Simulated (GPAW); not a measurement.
Two runs on TiO2 (C2/m).

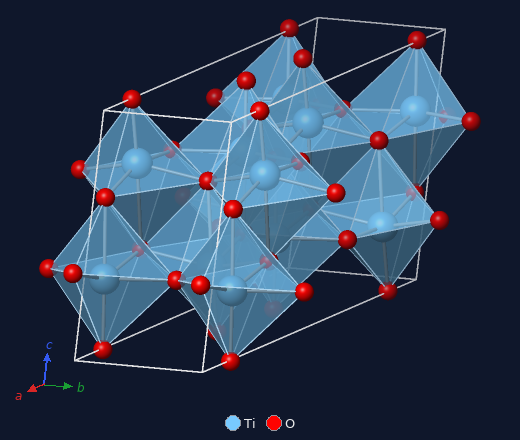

The structure (titanium blue, oxygen red). Some periodic images of atoms are drawn too.

```
Ti O
1.0
     6.15358   -1.88347    0.00000
     6.15358    1.88347    0.00000
    -1.92833    0.00000    6.32897
Ti O
4 8
Direct
  0.80471 0.80471 0.71624
  0.09993 0.09993 0.71040
  0.19529 0.19529 0.28376
  0.90007 0.90007 0.28960
  0.05835 0.05835 0.36998
  0.63807 0.63807 0.70660
  0.13281 0.13281 0.00471
  0.94165 0.94165 0.63002
  0.73651 0.73651 0.34750
  0.86719 0.86719 0.99529
  0.26349 0.26349 0.65250
  0.36193 0.36193 0.29340
```

The cell and positions are those that the Materials Project relaxed with its own functionals (PBE, PBE+U or r2SCAN), kept fixed. This is not the form that TiO2 usually takes at ambient conditions.

The first (GPAW, G0W0 on LDA, PAW, 4×4×2 mesh, 174 bands, screening to 65 eV, Godby-Needs plasmon pole) moved the gap on the mesh from 2.68 eV to 4.78 eV.

Q: What gap does the second give (GPAW, G0W0 on LDA, PAW, 4×4×2 mesh, 174 bands, screening to 65 eV, multipole)?

4.73 eV, that is −0.05 eV from the first. These two treatments agree here; that need not hold for other pole counts or grids.

These stock PAW sets were not made for GW.

In the G0W0 run levels were corrected at 2 k points alone, so a gap called «on the mesh» is the least over those, and an edge elsewhere would be missed.

Wall times in the study that this comes from, which may hold more runs than are used here (GPAW, LDA, TiO2, 12 atoms, k-mesh 4×4×2, cutoff 600 eV), all on 8 MPI ranks of Arm Neoverse V2, shared host:

| run | bands | screening cutoff | frequencies | wall time |
| --- | --- | --- | --- | --- |
| states at fixed density | 184 | – | – | 83 s |
| G0W0 | 174 | 65 eV | plasmon pole | 4.8 min |
| G0W0 | 174 | 65 eV | – | 4.9 min |

Each time is that of one step. Some steps read the files of earlier runs, which need not all be listed here.

[Paths, hosts, dates, memory and timing lines, banners, echoed tables and standing remarks are left out of the program output.]

[Logs are printed without paths, hosts, clocks, repeated set-up lines and the standing remarks that a program may print on its own settings, such as how far it seeks lower states.]

[Runs of the session that timed out or met a known fault of the program may be left out.]

[Hosts, paths, dates, database ids (printed as entryN), source tags and the programs' standing remarks are cut or masked in the printed files.]
